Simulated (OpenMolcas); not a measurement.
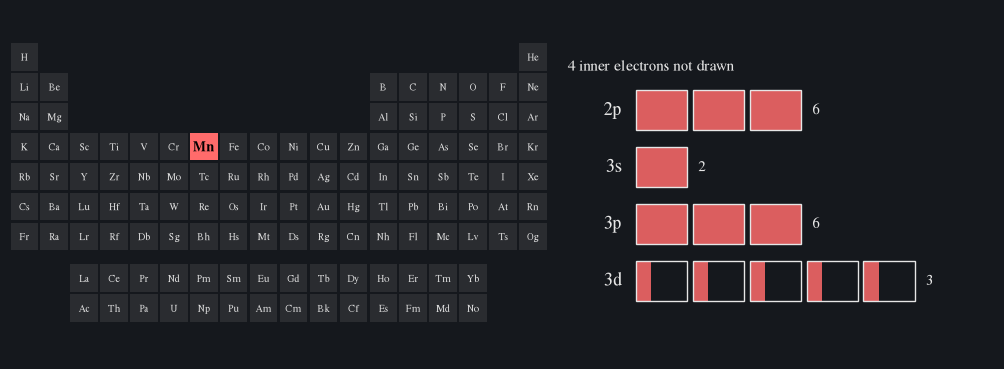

**Figure 1.** Left, the place of manganese in the periodic table; right, the outer shells of the leading configuration of the lowest level: a box for each of the 2l + 1 orbitals, shaded by the share of the shell that is filled, with the electron count at the right.

**Run report: Mn⁴⁺, multiconfigurational calculation**

System: Mn⁴⁺, among 5 point charges of −2.5 e at 1.62 Å, trigonal bipyramid (D3h), axial distortion 0.93, whose field is part of the energies.
Method: state-averaged SS-CASPT2, IPEA shift 0.25, imaginary shift 0.1 hartree, closed shells 3s 3p correlated, active space 3 electrons in the shell 3d, basis ANO-RCC-VDZP, DKH2 scalar Hamiltonian, spin-orbit coupling by RASSI with atomic mean-field integrals (OpenMolcas).

Log (extracts):
```
--- CASPT2 ---
Orbital specifications:
      -----------------------

      Symmetry species                           1
                                                 a
      Frozen orbitals                            5
      Inactive orbitals                          4
      Active orbitals                            5
      Secondary orbitals                        20
      Deleted orbitals                           0
      Number of basis functions                 34
Type of calculation                        SS-CASPT2
      Fock operator                              state-specific
      IPEA shift                                 0.25
      Real shift                                 0.00
      Imaginary shift                            0.10
      The input orbitals will be transformed to quasi-canonical
Reference energy:       -1170.4220571336
      E2 (Non-variational):      -0.2319141816
      Shift correction:          -0.0000614387
      E2 (Variational):          -0.2319756203
      Total energy:           -1170.6540327538
      Residual norm:              0.0000008680
      Reference weight:           0.96626
      Contributions to the CASPT2 correlation energy
      Active & Virtual Only:         -0.0130000524
      One Inactive Excited:          -0.1013789427
      Two Inactive Excited:          -0.1175351865
Reference energy:       -1170.4220571288
      E2 (Non-variational):      -0.2312891332
      Shift correction:          -0.0000599292
      E2 (Variational):          -0.2313490624
      Total energy:           -1170.6534061912
      Residual norm:              0.0000007212
      Reference weight:           0.96653
      Contributions to the CASPT2 correlation energy
      Active & Virtual Only:         -0.0128198235
      One Inactive Excited:          -0.1009579265
      Two Inactive Excited:          -0.1175113832
::    CASPT2 Root  1     Total energy:  -1170.65403275
::    CASPT2 Root  2     Total energy:  -1170.65340619
::    CASPT2 Root  3     Total energy:  -1170.64657662
::    CASPT2 Root  4     Total energy:  -1170.64657739
::    CASPT2 Root  5     Total energy:  -1170.61484693
::    CASPT2 Root  6     Total energy:  -1170.60415808
::    CASPT2 Root  7     Total energy:  -1170.60424836
::    CASPT2 Root  8     Total energy:  -1170.55487053
::    CASPT2 Root  9     Total energy:  -1170.55487147
::    CASPT2 Root 10     Total energy:  -1170.51206988
--- CASPT2 ---
Orbital specifications:
      -----------------------

      Symmetry species                           1
                                                 a
      Frozen orbitals                            5
      Inactive orbitals                          4
      Active orbitals                            5
      Secondary orbitals                        20
      Deleted orbitals                           0
      Number of basis functions                 34
Type of calculation                        SS-CASPT2
      Fock operator                              state-specific
      IPEA shift                                 0.25
      Real shift                                 0.00
      Imaginary shift                            0.10
      The input orbitals will be transformed to quasi-canonical
Reference energy:       -1170.3236510811
      E2 (Non-variational):      -0.2430447523
      Shift correction:          -0.0004320539
      E2 (Variational):          -0.2434768062
      Total energy:           -1170.5671278872
      Residual norm:              0.0000008525
      Reference weight:           0.96023
      Contributions to the CASPT2 correlation energy
      Active & Virtual Only:         -0.0162694465
      One Inactive Excited:          -0.1071820662
      Two Inactive Excited:          -0.1195932396
Reference energy:       -1170.3236510808
      E2 (Non-variational):      -0.2426454331
      Shift correction:          -0.0000829433
      E2 (Variational):          -0.2427283764
      Total energy:           -1170.5663794572
      Residual norm:              0.0000003358
      Reference weight:           0.95909
      Contributions to the CASPT2 correlation energy
      Active & Virtual Only:         -0.0159603809
      One Inactive Excited:          -0.1071155664
      Two Inactive Excited:          -0.1195694858
::    CASPT2 Root  1     Total energy:  -1170.56712789
::    CASPT2 Root  2     Total energy:  -1170.56637946
::    CASPT2 Root  3     Total energy:  -1170.56582452
::    CASPT2 Root  4     Total energy:  -1170.56576134
::    CASPT2 Root  5     Total energy:  -1170.55836817
::    CASPT2 Root  6     Total energy:  -1170.55837029
::    CASPT2 Root  7     Total energy:  -1170.55933845
::    CASPT2 Root  8     Total energy:  -1170.55930893
::    CASPT2 Root  9     Total energy:  -1170.56079656
::    CASPT2 Root 10     Total energy:  -1170.56055781
::    CASPT2 Root 11     Total energy:  -1170.55342560
::    CASPT2 Root 12     Total energy:  -1170.55009638
::    CASPT2 Root 13     Total energy:  -1170.55008456
::    CASPT2 Root 14     Total energy:  -1170.54343966
::    CASPT2 Root 15     Total energy:  -1170.53256780
::    CASPT2 Root 16     Total energy:  -1170.53259674
::    CASPT2 Root 17     Total energy:  -1170.51007413
::    CASPT2 Root 18     Total energy:  -1170.50999237
::    CASPT2 Root 19     Total energy:  -1170.51418591
::    CASPT2 Root 20     Total energy:  -1170.50709281
::    CASPT2 Root 21     Total energy:  -1170.50709314
::    CASPT2 Root 22     Total energy:  -1170.50103277
::    CASPT2 Root 23     Total energy:  -1170.50102758
::    CASPT2 Root 24     Total energy:  -1170.50141675
::    CASPT2 Root 25     Total energy:  -1170.49164346
::    CASPT2 Root 26     Total energy:  -1170.49165376
::    CASPT2 Root 27     Total energy:  -1170.46751434
::    CASPT2 Root 28     Total energy:  -1170.46599261
::    CASPT2 Root 29     Total energy:  -1170.44463086
::    CASPT2 Root 30     Total energy:  -1170.44426029
```

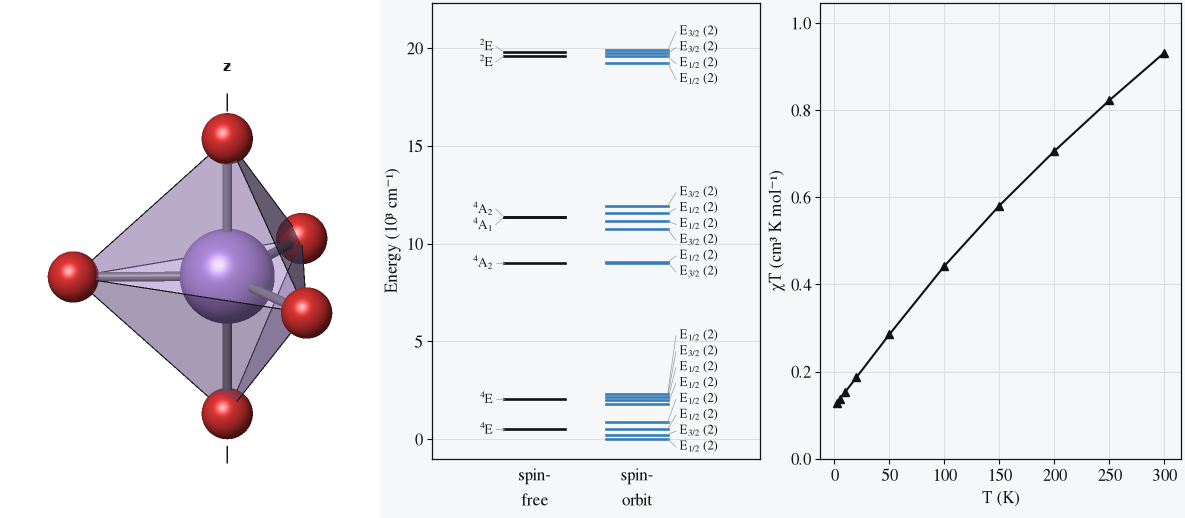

**Figure 2.** Mn⁴⁺ (3d³) among 5 point charges of −2.5 e at 1.62 Å, arranged as: trigonal bipyramid (D3h), axial distortion 0.93, with its levels and susceptibility. Labels give the representation in O, Td, D4 or D3 as the site allows (double group for half-integer spin) where it could be assigned and, in brackets, the degeneracy; spin-free states, where drawn, share the zero of the spin-orbit levels. Powder susceptibility by Van Vleck's formula. The ground level is E₁/₂, a Kramers doublet, 100 % from states of spin multiplicity 4. Its principal g values are 0.03, 0.03 and 1.96, easy-axis. The next level lies at 239 cm⁻¹ (E₃/₂). The lowest spin-free state is ⁴E, from the free-ion F term; of the same spin there follow at 1,570 cm⁻¹ (⁴E), 8,530 cm⁻¹ (⁴A₂) and 10,900 cm⁻¹ (⁴A₁) above it. χT is 0.127 cm³ K mol⁻¹ at 2 K and 0.932 at 300 K, an effective moment of 2.73 μB.

Input file:
```
&GATEWAY
Coord
1

Mn 0.0 0.0 0.0
Basis=ANO-RCC-VDZP
Group=NoSym
NoMove
AngMom=0.0 0.0 0.0
AMFI
XField
5 Angstrom 0
1.620000 0.000000 0.000000 -2.500000
-0.810000 1.402961 0.000000 -2.500000
-0.810000 -1.402961 0.000000 -2.500000
0.000000 0.000000 1.506600 -2.500000
0.000000 0.000000 -1.506600 -2.500000
&SEWARD
&RASSCF
FileOrb=start.orb
Symmetry=1
Spin=4
nActEl=3 0 0
Inactive=9
Ras2=5
CIRoot=10 10 1
SDav=10
CIMx=300
Iter=120 100
PrWF=0.3
OrbListing=Nothing
MaxOrb=0
>>> COPY $Project.JobIph JOB001
&RASSCF
FileOrb=start.orb
Symmetry=1
Spin=2
nActEl=3 0 0
Inactive=9
Ras2=5
CIRoot=40 40 1
SDav=40
CIMx=300
Iter=120 100
PrWF=0.3
OrbListing=Nothing
MaxOrb=0
>>> COPY $Project.JobIph JOB002
&RASSI
NrOfJobIphs=2 10 40
1 2 3 4 5 6 7 8 9 10
1 2 3 4 5 6 7 8 9 10 11 12 13 14 15 16 17 18 19 20 21 22 23 24 25 26 27
28 29 30 31 32 33 34 35 36 37 38 39 40
IphNames
JOB001
JOB002
EJob
SpinOrbit
DIPRint=1.0
SOCoupling=1000.0
Subsets=2
Property=9
'ANGMOM' 1 'ANGMOM' 2 'ANGMOM' 3 'MLTPL  1' 1 'MLTPL  1' 2 'MLTPL  1' 3
'AMFI' 1 'AMFI' 2 'AMFI' 3
SOProperty=3
'ANGMOM' 1 'ANGMOM' 2 'ANGMOM' 3
>>> COPY JOB001 $Project.JobIph
&CASPT2
Multistate=10 1 2 3 4 5 6 7 8 9 10
NoMult
Frozen=5
IPEA=0.25
Imaginary=0.1
MaxIter=60
WThr=0.0 0.3 0.05
PrWF=0.5
NoMix
>>> COPY JOB002 $Project.JobIph
&CASPT2
Multistate=40 1 2 3 4 5 6 7 8 9 10 11 12 13 14 15 16 17 18 19 20 21 22
23 24 25 26 27 28 29 30 31 32 33 34 35 36 37 38 39 40
NoMult
Frozen=5
IPEA=0.25
Imaginary=0.1
MaxIter=60
WThr=0.0 0.3 0.05
PrWF=0.5
NoMix
```

The file start.orb holds starting orbitals from an earlier step. A driver script formed the levels outside the program, from RASSI's spin-orbit matrix and the CASPT2 energies (for multi-state variants, the effective Hamiltonian), averaged over the components of each term or state. The log and the time are those of the CASPT2 step.

Command:
```bash
OMP_NUM_THREADS=1 MOLCAS_MEM=1689 MOLCAS_PROJECT=a pymolcas a.inp > a.log  # once for each step of the input, in one work folder
```

Key numbers:

```
                                 quantity                                                                 value
                                  outcome              converged; degenerate states are split by up to 334 cm⁻¹
      energy of the lowest spin-free term                                                   −1170.65372 hartree
    energy of the lowest spin-orbit level                                                   −1170.65599 hartree
                CASPT2 correlation energy                                                       −0.2317 hartree
largest spread among components of a term                                                            334.0 cm⁻¹
                  lowest reference weight                                                                 0.923
                                 hardware  1 thread of Arm Neoverse V2, 24 GiB of memory available, shared host
                                wall time                                                                 4.1 s
```

Notes:

The components of ²E, which symmetry makes degenerate, are split by 334 cm⁻¹ in CASPT2, and those of 2 more by over 50 cm⁻¹. This is an artefact; the levels of such states rest on averages and are uncertain by about as much. Limits: point charges lack covalency, field too small at true ligand charges.
